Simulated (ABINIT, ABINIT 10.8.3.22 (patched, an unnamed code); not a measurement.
# BN (R3m): bands and cutoff in G0W0 with ABINIT

Aim: raise bands and screening cutoff together for BN (R3m) and follow gap and time.

Calculated with ABINIT 10.8.3.22 (patched build); LDA and many-body steps on it, plane waves.

**1. Set-up**

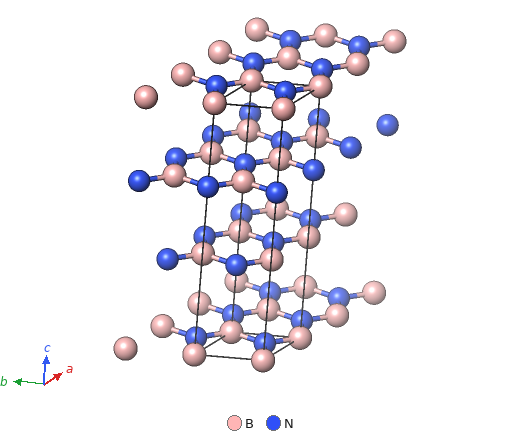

The cell as given, from a free direction (boron pink, nitrogen blue). 3×2×1 cells are drawn. This picture shows the conventional cell, with its axes. Bonds to atoms that aren't drawn are left out. Some periodic images of atoms are drawn too.

The cell and positions are those that the Materials Project relaxed with its own functionals (PBE, PBE+U or r2SCAN), kept fixed. This is not the form that BN usually takes at ambient conditions.

**2. Empty states on the mesh, 6×6×6 mesh, 37 bands**

This step: ABINIT 10.8.3.22 (patched build); DFT, LDA, plane waves, norm-conserving pseudopotentials.

The sums over transitions need many empty states on a uniform mesh; this step solves for them.

run.abi reads:

```
acell 3*1.0 Angstrom
rprim 
  1.251121783212 0.722335498301 3.372934403305
  -1.251121783212 0.722335498301 3.372934403305
  -0.000000000000 -1.444670996678 3.372934403289
ntypat 2
znucl 5 7
natom 2
typat 1 2
xred 
  0.999671200000 0.999671200000 0.999671200000
  0.332761800000 0.332761800000 0.332761800000
pp_dirpath "pseudos"
pseudos "B.upf, N.upf"
ecut 36
ngkpt 6 6 6
nshiftk 1
shiftk 0 0 0
kptopt 1
chksymbreak 0
iscf -2
irdden 1
istwfk *1
nband 37
nbdbuf 4
tolwfr 1e-09
nstep 60
prtvol 0
indata_prefix "in"
outdata_prefix "out"
tmpdata_prefix "tmp"
```

Launch:

```
$ abinit run.abi > log
```

Numbers of over 12 decimals in the logs are rounded to 6 here.

Log:

```text
.Version 10.8.3.22 of ABINIT. v10.8.2 released Aug 2026.

 Symmetries : space group R3 m (#160); Bravais hR (rhombohedral)
[... echo of the input left out ...]
== DATASET  1 ==================================================================
-   mpi_nproc: 1, omp_nthreads: -1 (-1 if OMP is not activated)

--- !DatasetInfo
iteration_state: {dtset: 1, }
dimensions: {natom: 2, nkpt: 32, mband: 37, nsppol: 1, nspinor: 1, nspden: 1, mpw: 1289, }
cutoff_energies: {ecut:  36.0, pawecutdg:  -1.0, }
[...]
1.55141    1.61221    1.61221    1.64861    1.70875    1.70875    1.86646    1.94488
   1.94488    2.17092    2.18200    2.18200    2.24248    2.32036    2.32036    2.83445
   2.83445    2.91807    3.03925    3.13722    3.25098
 prteigrs : prtvol=0 or 1, do not print more k-points.

== END DATASET(S) ==============================================================
================================================================================

 -outvars: echo values of variables after computation  --------
            nband          37
             nkpt          32
          spgroup         160
 [... the other variables as echoed above ...]

 Calculation completed.
```

It took 35 s on 1 MPI rank of Arm Neoverse V1, shared host; peak memory 0.08 GiB.

This step gave:

```yaml
gap: 4.132 eV
k_of_the_valence_top: -0.3333, 0.3333, 0
k_of_the_conduction_bottom: 0.5, 0.5, 0
least_direct_gap: 4.588 eV
k_points_computed: 32
lowest_point_of_the_top_converged_band_above_the_valence_top: 68.0565 eV
```

On this mesh the gap is 4.132 eV.

The density comes from a self-consistent run that is not shown.

**3. Screening, 6×6×6 mesh, 12 bands, screening to 62.6 eV**

The RPA dielectric matrix is built and inverted for each q.

This step: RPA screening on LDA, plane waves, norm-conserving pseudopotentials.

Edit run.abi of step 2 so:

```diff
@@ -20,10 +20,11 @@
 chksymbreak 0
-iscf -2
-irdden 1
 istwfk *1
-nband 37
-nbdbuf 4
-tolwfr 1e-09
-nstep 60
-prtvol 0
+occopt 1
+irdwfk 1
+optdriver 3
+nband 12
+ecuteps 2.3
+inclvkb 2
+awtr 1
+symchi 1
 indata_prefix "in"
```

Launch:

```
$ abinit run.abi > log
```

Log:

```text
.Version 10.8.3.22 of ABINIT. v10.8.2 released Aug 2026.

 Symmetries : space group R3 m (#160); Bravais hR (rhombohedral)
[... echo of the input left out ...]
== DATASET  1 ==================================================================
-   mpi_nproc: 1, omp_nthreads: -1 (-1 if OMP is not activated)

--- !DatasetInfo
iteration_state: {dtset: 1, }
dimensions: {natom: 2, nkpt: 32, mband: 12, nsppol: 1, nspinor: 1, nspden: 1, mpw: 1289, }
cutoff_energies: {ecut:  36.0, pawecutdg:  -1.0, }
electrons: {nelect:   8.00000000E+00, charge:   0.00000000E+00, occopt:   1.00000000E+00, tsmear:   1.00000000E-02, }

 SCREENING: Calculation of the susceptibility and dielectric matrices

 Based on a program developped by R.W. Godby, V. Olevano, G. Onida, and L. Reining.
 Incorporated in ABINIT by V. Olevano, G.-M. Rignanese, and M. Torrent.
.Using double precision arithmetic ; gwpc =  8

[... cell and pseudopotentials left out ...]
--------------------------------------------------------------------------------

 ==== K-mesh for the wavefunctions ====
 Number of points in the irreducible wedge :    32
[... list of points left out ...]
 Together with  6 symmetry operations and time-reversal symmetry
 yields   216 points in the full Brillouin Zone.

 ==== Q-mesh for the screening function ====
 Number of points in the irreducible wedge :    32
[... list of points left out ...]
 Together with  6 symmetry operations and time-reversal symmetry
 yields   216 points in the full Brillouin Zone.

 setmesh: FFT mesh size selected  =    24x   24x   24
          total number of points  =        13824

 vcoul_init : cutoff-mode = AUXILIARY_FUNCTION
 q-points for optical limit:   1
     1)      0.000010    0.000020    0.000030

- screening: taking advantage of time-reversal symmetry
- Maximum band index for partially occupied states nbvw = 4
- Remaining bands to be divided among processors   nbcw = 8
- Number of bands treated by each node ~8

 Number of electrons calculated from density =    8.0000; Expected =    8.0000
 average of density, n =  0.064818
 r_s =    1.5443
 omega_plasma =   24.5586 [eV]

 calculating chi0 at frequencies [eV] :
  1    0.000000E+00    0.000000E+00
  2    0.000000E+00    2.455859E+01

--------------------------------------------------------------------------------
  q-point number  1        q = ( 0.000000, 0.000000, 0.000000) [r.l.u.]
--------------------------------------------------------------------------------
[... chi0 elements left out ...]
 For q-point:  0.000010 0.000020 0.000030
  dielectric constant =   3.8896
  dielectric constant without local fields =   4.1632

  Average fulfillment of the sum rule on Im[epsilon] for q-point    1 :     24.83  [%]
[... wings left out ...]
  q-point number  2        q = ( 0.166667, 0.000000, 0.000000) [r.l.u.]
--------------------------------------------------------------------------------
[... chi0 elements left out ...]
  Average fulfillment of the sum rule on Im[epsilon] for q-point    2 :     67.86  [%]

 [... 30 further q-points ...]
```

It took 24 s on 1 MPI rank; peak memory 0.2 GiB.

This step gave:

| Quantity | Value |
| --- | --- |
| ε∞ with local fields, on this mesh, along the program's q direction | 3.890 |
| the same without local fields | 4.163 |
| plasma frequency | 24.56 eV |
| plane waves in the screening matrix | 23 |

Local fields lower ε∞ by 7 %.

**4. 12 bands, 62.6 eV**

The self-energy is evaluated for the states that the input lists, and the levels follow from it, in one-shot runs by the linearised quasiparticle equation.

This step: G0W0 on LDA, plane waves, norm-conserving pseudopotentials.

Edit run.abi of step 3 so:

```diff
@@ -23,8 +23,19 @@
 irdwfk 1
-optdriver 3
+optdriver 4
 nband 12
+gwcalctyp 0
+ecutsigx 36
+symsigma 1
+nkptgw 3
+kptgw 
+  -0.3333333333 0.3333333333 0.0000000000
+  0.5000000000 0.5000000000 0.0000000000
+  0.0000000000 0.0000000000 0.0000000000
+bdgw 
+  3 6
+  3 6
+  3 7
 ecuteps 2.3
-inclvkb 2
-awtr 1
-symchi 1
+irdscr 1
+ppmodel 1
 indata_prefix "in"
```

Launch:

```
$ abinit run.abi > log
```

Log:

```text
.Version 10.8.3.22 of ABINIT. v10.8.2 released Aug 2026.

 Symmetries : space group R3 m (#160); Bravais hR (rhombohedral)
[... echo of the input left out ...]
== DATASET  1 ==================================================================
-   mpi_nproc: 1, omp_nthreads: -1 (-1 if OMP is not activated)

--- !DatasetInfo
iteration_state: {dtset: 1, }
dimensions: {natom: 2, nkpt: 32, mband: 12, nsppol: 1, nspinor: 1, nspden: 1, mpw: 1289, }
cutoff_energies: {ecut:  36.0, pawecutdg:  -1.0, }
electrons: {nelect:   8.00000000E+00, charge:   0.00000000E+00, occopt:   1.00000000E+00, tsmear:   1.00000000E-02, }

 SIGMA: Calculation of the GW corrections

 Based on a program developped by R.W. Godby, V. Olevano, G. Onida, and L. Reining.
 Incorporated in ABINIT by V. Olevano, G.-M. Rignanese, and M. Torrent.
.Using double precision arithmetic ; gwpc =  8

[... cell and pseudopotentials left out ...]
--------------------------------------------------------------------------------

 ==== K-mesh for the wavefunctions ====
 Number of points in the irreducible wedge :    32
[... list of points left out ...]
 Together with  6 symmetry operations and time-reversal symmetry
 yields   216 points in the full Brillouin Zone.

 ==== Q-mesh for screening function ====
 Number of points in the irreducible wedge :    32
[... list of points left out ...]
 Together with  6 symmetry operations and time-reversal symmetry
 yields   216 points in the full Brillouin Zone.

 vcoul_init : cutoff-mode = AUXILIARY_FUNCTION
 q-points for optical limit:   1
     1)      0.000010    0.000020    0.000030
 setmesh: FFT mesh size selected  =    40x   40x   40
          total number of points  =        64000

 Number of electrons calculated from density =    8.0000; Expected =    8.0000
 average of density, n =  0.064818
 r_s =    1.5443
 omega_plasma =   24.5586 [eV]

 === KS Band Gaps ===
  >>>> For spin  1
   Minimum direct gap =   4.5877 [eV], located at k-point      :  -0.3333  0.3333  0.0000
   Fundamental gap    =   4.1319 [eV], Top of valence bands at :  -0.3333  0.3333  0.0000
                                       Bottom of conduction at :   0.5000  0.5000  0.0000
 SIGMA fundamental parameters:
 PLASMON POLE MODEL  1
 number of plane-waves for SigmaX                 1259
 number of plane-waves for SigmaC and W             23
 number of plane-waves for wavefunctions          1259
 number of bands                                    12
 number of independent spin polarizations            1
 number of spinorial components                      1
 number of k-points in IBZ                          32
 number of q-points in IBZ                          32
 number of symmetry operations                       6
 number of k-points in BZ                          216
 number of q-points in BZ                          216
 number of frequencies for dSigma/dE                 9
 frequency step for dSigma/dE [eV]                0.25
 number of omega for Sigma on real axis              0
 max omega for Sigma on real axis  [eV]           0.00
 zcut for avoiding poles [eV]                     0.10

 EPSILON^-1 parameters (SCR file):
 dimension of the eps^-1 matrix on file             23
 dimension of the eps^-1 matrix used                23
 number of plane-waves for wavefunctions          1259
 number of bands                                    12
 number of q-points in IBZ                          32
 number of frequencies                               2
 number of real frequencies                          1
 number of imag frequencies                          1

 matrix elements of self-energy operator (all in [eV])

 Perturbative Calculation

--- !SelfEnergy_ee
iteration_state: {dtset: 1, }
kpoint     : [  -0.333,    0.333,    0.000, ]
spin       : 1
KS_gap     :    4.588
QP_gap     :    6.477
Delta_QP_KS:    1.890
data: !SigmaeeData |
     Band     E0 <VxcDFT>   SigX SigC(E0)      Z dSigC/dE  Sig(E)    E-E0       E
        3  -4.648 -15.963 -22.788   5.285   0.779  -0.284 -17.162  -1.199  -5.847
        4   2.395 -16.410 -19.886   3.307   0.811  -0.233 -16.547  -0.138   2.257
        5   6.983 -11.164  -5.695  -3.368   0.834  -0.199  -9.412   1.752   8.735
        6  14.468  -9.591  -3.736  -3.717   0.840  -0.190  -7.794   1.796  16.265

--- !SelfEnergy_ee
iteration_state: {dtset: 1, }
kpoint     : [   0.500,    0.500,    0.000, ]
spin       : 1
KS_gap     :    5.326
QP_gap     :    7.322
Delta_QP_KS:    1.996
data: !SigmaeeData |
     Band     E0 <VxcDFT>   SigX SigC(E0)      Z dSigC/dE  Sig(E)    E-E0       E
        3  -1.762 -17.243 -22.808   4.759   0.799  -0.252 -17.887  -0.644  -2.406
        4   1.201 -15.176 -19.036   3.402   0.808  -0.237 -15.547  -0.371   0.830
[...]
--- !SelfEnergy_ee
iteration_state: {dtset: 1, }
kpoint     : [   0.000,    0.000,    0.000, ]
spin       : 1
KS_gap     :    6.183
QP_gap     :    7.641
Delta_QP_KS:    1.458
data: !SigmaeeData |
     Band     E0 <VxcDFT>   SigX SigC(E0)      Z dSigC/dE  Sig(E)    E-E0       E
[...]
5   7.279  -8.999  -4.376  -3.338   0.855  -0.170  -7.900   1.099   8.378
        6  14.067 -14.384  -7.395  -3.542   0.839  -0.192 -11.492   2.892  16.959
        7  14.067 -14.384  -7.395  -3.542   0.839  -0.192 -11.492   2.892  16.959

== END DATASET(S) ==============================================================
================================================================================

 -outvars: echo values of variables after computation  --------
           etotal      0.0000000000E+00
            nband          12
             nkpt          32
          spgroup         160
 [... the other variables as echoed above ...]

 Calculation completed.
```

The job ended after 6.2 s (1 MPI rank; peak memory 0.25 GiB).

Numbers from this step:

```yaml
g0w0_gap_on_the_points_computed: 5.895 eV
starting_gap_on_the_mesh: 4.132 eV
k_of_the_valence_top: -0.3333, 0.3333, 0
k_of_the_conduction_bottom: 0.5, 0.5, 0
z_at_the_valence_top: 0.811
z_at_the_conduction_bottom: 0.841
least_direct_g0w0_gap_on_the_computed_points: 6.478 eV
```

The gap on the mesh goes from 4.13 eV to 5.89 eV, a correction of +1.76 eV.

**5. Screening, 6×6×6 mesh, 16 bands, screening to 114.3 eV**

This step: RPA screening on LDA, plane waves, norm-conserving pseudopotentials.

Edit run.abi of step 4 so:

```diff
@@ -23,19 +23,8 @@
 irdwfk 1
-optdriver 4
-nband 12
-gwcalctyp 0
-ecutsigx 36
-symsigma 1
-nkptgw 3
-kptgw 
-  -0.3333333333 0.3333333333 0.0000000000
-  0.5000000000 0.5000000000 0.0000000000
-  0.0000000000 0.0000000000 0.0000000000
-bdgw 
-  3 6
-  3 6
-  3 7
-ecuteps 2.3
-irdscr 1
-ppmodel 1
+optdriver 3
+nband 16
+ecuteps 4.2
+inclvkb 2
+awtr 1
+symchi 1
 indata_prefix "in"
```

Launch:

```
$ abinit run.abi > log
```

Log:

```text
.Version 10.8.3.22 of ABINIT. v10.8.2 released Aug 2026.

 Symmetries : space group R3 m (#160); Bravais hR (rhombohedral)
[... echo of the input left out ...]
== DATASET  1 ==================================================================
-   mpi_nproc: 1, omp_nthreads: -1 (-1 if OMP is not activated)

--- !DatasetInfo
iteration_state: {dtset: 1, }
dimensions: {natom: 2, nkpt: 32, mband: 16, nsppol: 1, nspinor: 1, nspden: 1, mpw: 1289, }
cutoff_energies: {ecut:  36.0, pawecutdg:  -1.0, }
electrons: {nelect:   8.00000000E+00, charge:   0.00000000E+00, occopt:   1.00000000E+00, tsmear:   1.00000000E-02, }

 SCREENING: Calculation of the susceptibility and dielectric matrices

 Based on a program developped by R.W. Godby, V. Olevano, G. Onida, and L. Reining.
 Incorporated in ABINIT by V. Olevano, G.-M. Rignanese, and M. Torrent.
.Using double precision arithmetic ; gwpc =  8

[... cell and pseudopotentials left out ...]
--------------------------------------------------------------------------------

 ==== K-mesh for the wavefunctions ====
 Number of points in the irreducible wedge :    32
[... list of points left out ...]
 Together with  6 symmetry operations and time-reversal symmetry
 yields   216 points in the full Brillouin Zone.

 ==== Q-mesh for the screening function ====
 Number of points in the irreducible wedge :    32
[... list of points left out ...]
 Together with  6 symmetry operations and time-reversal symmetry
 yields   216 points in the full Brillouin Zone.

 setmesh: FFT mesh size selected  =    25x   25x   25
          total number of points  =        15625

 vcoul_init : cutoff-mode = AUXILIARY_FUNCTION
 q-points for optical limit:   1
     1)      0.000010    0.000020    0.000030

- screening: taking advantage of time-reversal symmetry
- Maximum band index for partially occupied states nbvw = 4
- Remaining bands to be divided among processors   nbcw = 12
- Number of bands treated by each node ~12

 Number of electrons calculated from density =    8.0000; Expected =    8.0000
 average of density, n =  0.064818
 r_s =    1.5443
 omega_plasma =   24.5586 [eV]

 calculating chi0 at frequencies [eV] :
  1    0.000000E+00    0.000000E+00
  2    0.000000E+00    2.455859E+01

--------------------------------------------------------------------------------
  q-point number  1        q = ( 0.000000, 0.000000, 0.000000) [r.l.u.]
--------------------------------------------------------------------------------
[... chi0 elements left out ...]
 For q-point:  0.000010 0.000020 0.000030
  dielectric constant =   3.8726
  dielectric constant without local fields =   4.2028

  Average fulfillment of the sum rule on Im[epsilon] for q-point    1 :     34.86  [%]
[... wings left out ...]
  q-point number  2        q = ( 0.166667, 0.000000, 0.000000) [r.l.u.]
--------------------------------------------------------------------------------
[... chi0 elements left out ...]
  Average fulfillment of the sum rule on Im[epsilon] for q-point    2 :     73.99  [%]

 [... 30 further q-points ...]
```

Run time: 41 s. Hardware: 1 MPI rank; peak memory 0.2 GiB.

Numbers from this step:

```yaml
eps_infinity_with_local_fields_on_this_mesh_along_the_program_s_q_direction: 3.873
the_same_without_local_fields: 4.203
plasma_frequency: 24.56 eV
plane_waves_in_the_screening_matrix: 53
```

(Part 1 of 2 ends here.)

[Paths, hosts, dates, memory and timing lines, banners, echoed tables and standing remarks are left out of the program output.]

[Logs are printed without paths, hosts, clocks, repeated set-up lines and the standing remarks that a program may print on its own settings, such as how far it seeks lower states.]

[Runs of the session that timed out or met a known fault of the program may be left out.]

[Hosts, paths, dates, database ids (printed as entryN), source tags and the programs' standing remarks are cut or masked in the printed files.]

[G0W0 gaps are taken among the corrected bands and points alone; a level outside them can change the order at an edge.]

[Where the unnamed code stands beside ABINIT at settings called matched, ABINIT's density can come from a denser mesh and the files from another edition; pairs whose starting gaps differed by over 0.03 eV were left out, so agreement reads better than it is.]
